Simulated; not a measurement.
# Cd on the Si site in SiO₂: how the atoms around it move

Cd on the Si site in SiO₂, a crystal with space group P3₁21: charge state −1, in a supercell of 72 atoms whose total spin moment was set to 1 μB. The atoms were relaxed with r²SCAN.

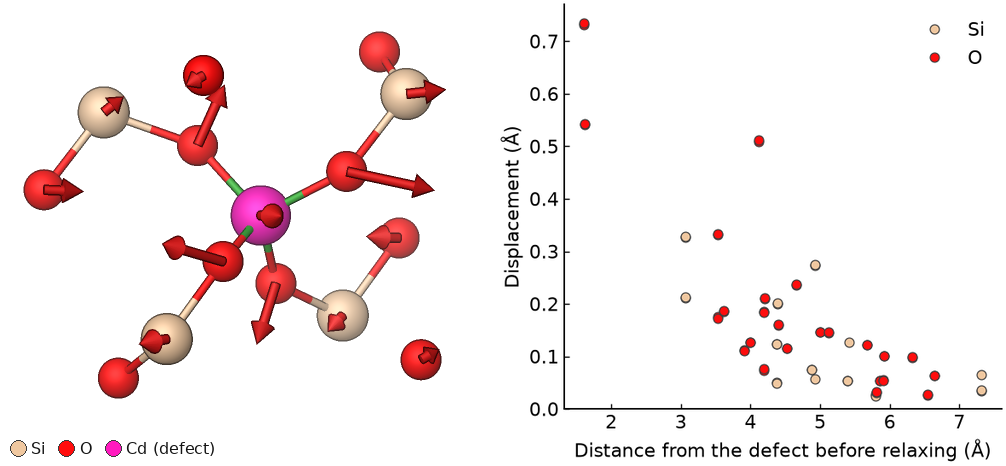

Left: the surroundings of the defect before relaxing, with arrows 2 times as long as the displacements. Right: how far each other atom moves.

The nearest neighbours of the Cd atom are four O. Their distance from it grows from 1.61 to 2.06 Å on average. They don't all do so alike: afterwards they lie between 2.02 and 2.10 Å away. Most of their motion is sideways. Cd itself leaves the site's centre by 0.40 Å. The largest displacement of another atom is 0.73 Å; beyond 4.9 Å, half the shortest distance between a defect and its periodic image, no atom moves by more than 0.28 Å.

Cost of the run (relaxation of atoms, r2SCAN, spin-polarised, CdSi23O48, 72 atoms, charge -1, k-mesh 1×1×1, cutoff 500 eV): 9.7 min of wall time on 4 threads of Arm Neoverse V1, shared host.
